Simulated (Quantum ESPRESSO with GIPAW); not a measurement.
# ¹⁹F powder pattern of CaZrF₆ at rest

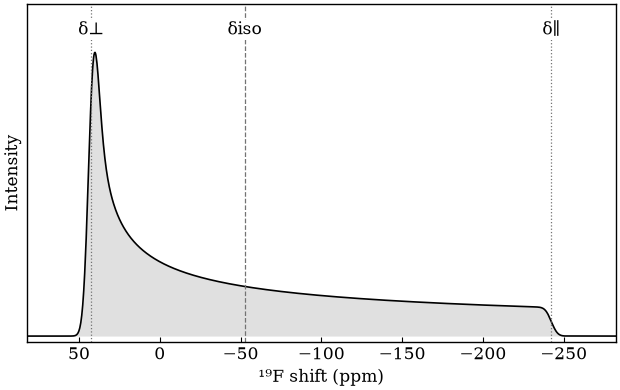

CaZrF₆ (space group Fm3̄m, No. 225). Shieldings were computed by the GIPAW method with PBEsol in Quantum ESPRESSO, after the atoms had been relaxed in the given cell. Shifts (zero: CFCl₃) follow from the shieldings by a line fitted to 5 measured values of other solids, which scatter about it by 5.3 ppm. The plot shows what the F site would give in a powder that doesn't spin, from the shielding tensor alone; couplings to other nuclei are left out, and 7.1 ppm of broadening is added. The tensor is scaled by the slope of the line, as the shift is.

Each F atom has one Zr and one Ca at 2.01 to 2.25 Å. Two of the three principal shifts coincide, so the pattern has one high edge at δ⊥ = 42.5 ppm, where the field lies across the unique axis, and runs out at δ∥ = −242.4 ppm, where it lies along it. Far more crystallites have the axis across the field than along it, which is why the edge at δ⊥ is the high one. The span is 284.9 ppm. Fast spinning at the magic angle would gather all this into one line at the mean, −52.5 ppm.

Measured cost of this study's runs, whether or not they are used above (PBEsol, CaZrF6, 8 atoms, k-mesh 3×3×3, cutoff 55 Ry), all on 4 MPI ranks of Arm Neoverse V1, shared host:

| program | run | wall time |
| --- | --- | --- |
| Quantum ESPRESSO's pw.x | SCF | 28 s |
| Quantum ESPRESSO's gipaw.x | NMR shieldings | 3.3 min |

Each time is that of one step. Some steps read the files of earlier runs, which need not all be listed here.

[This study's Quantum ESPRESSO runs used a patched development version (8.0dev).]
